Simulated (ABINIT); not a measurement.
System: BeS, space group P1, 2 atoms in the cell, cell strained at random at fixed volume; a = 3.39 Å, b = 3.46 Å, c = 3.47 Å, α = 58.90°, β = 60.92°, γ = 59.19°. Starting point: RPBE, PseudoDojo NC SR PBE v0.5 stringent, no spin polarisation, no spin-orbit coupling, 4×4×4 k mesh, 1333 eV cutoff, fixed occupations (ABINIT). Many-body step: G0W0 with cutoff of the screening (Ha) 5, bands in the sums 70, wave-function cutoff in the screening (Ha) 29, frequency treatment Godby-Needs plasmon pole and extrapolar completion of the band sums yes.

In RPBE the smallest gap over these k points is 2.94 eV, with direct gaps of 5.30 eV at Γ, 5.68 eV at L and 5.85 eV at N.

What does G0W0 give?

Over the k points that were corrected, the smallest gap goes from 2.94 eV in RPBE (Γ to N) to 4.22 eV in G0W0 (Γ to N), a change of +1.28 eV (+43 %). Counted from the valence top, the lowest empty level moves by +1.66 eV at Γ, +1.28 eV at L and +1.28 eV at N; over the 36 points that were corrected the shifts run from +1.28 to +1.66 eV: a spread of 0.38 eV on a mean of 1.48 eV, so one scissor shift describes this level only roughly. The top filled level also moves against the valence top, by −0.18 eV at (−0.25, 0.50, 0.25). Down to 3.9 eV under the top, the filled levels drop by about 0.06 eV more for each eV of depth, so the valence band is stretched by about 6 %.

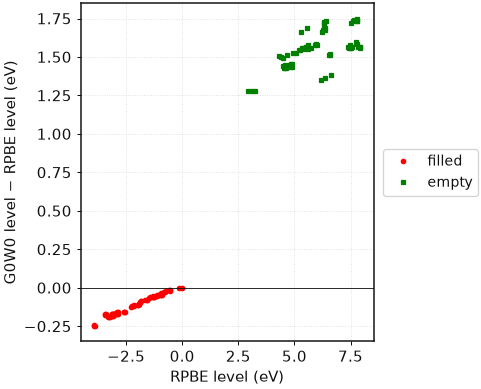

Change of each level from RPBE to G0W0 against its RPBE energy, both sets counted from their own valence top.

```csv
k point,RPBE direct gap (eV),G0W0 direct gap (eV)
Γ,5.30,6.96
L,5.68,7.12
N,5.85,7.29
```

The k mesh is coarse (spacing up to 0.57 Å⁻¹), so the values aren't converged. The k mesh is coarse for a many-body step. The potentials were made for another functional. Bands, cutoffs and mesh are finite, so these values aren't at the basis limit.

Cost: the ABINIT run behind this (2 atoms in its input) took 16 min of wall time on one thread of Arm Neoverse V1. Launch command: `abinit run.abi > log 2>&1`. The host was shared, so the time is rough.
